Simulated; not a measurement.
# Band structure of LaBr₂

A single layer of LaBr₂ with a hexagonal cell, 3.9 Å from its lowest to its highest nuclei, with a = 4.027 Å in the plane. The bands below were taken from a PBEsol+U calculation with spin–orbit coupling by the program (a plane-wave cutoff of 420 eV and 6 × 6 × 1 k-points). Zero is the top of the valence band.

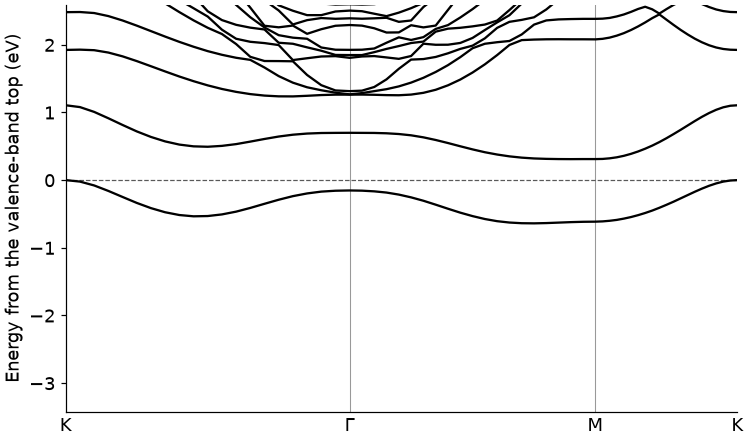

On the lines shown, the highest filled state is at K, the lowest empty one between M and Γ (about 10 % of the way from M). That makes an indirect gap of 0.31 eV. Vertical transitions start at 0.85 eV, at Γ.

| point | highest filled (eV) | lowest empty (eV) | difference (eV) |
| --- | --- | --- | --- |
| K | 0.00 | 1.11 | 1.11 |
| Γ | −0.15 | 0.70 | 0.85 |
| M | −0.61 | 0.31 | 0.93 |

Run time: 1.9 min on 2 threads of Intel Xeon Platinum 8375C at 2.90GHz (Ice Lake), shared host (SCF and bands, PBEsol+U, spin-orbit, LaBr2, 3 atoms, k-mesh 6×6×1, cutoff 420 eV).
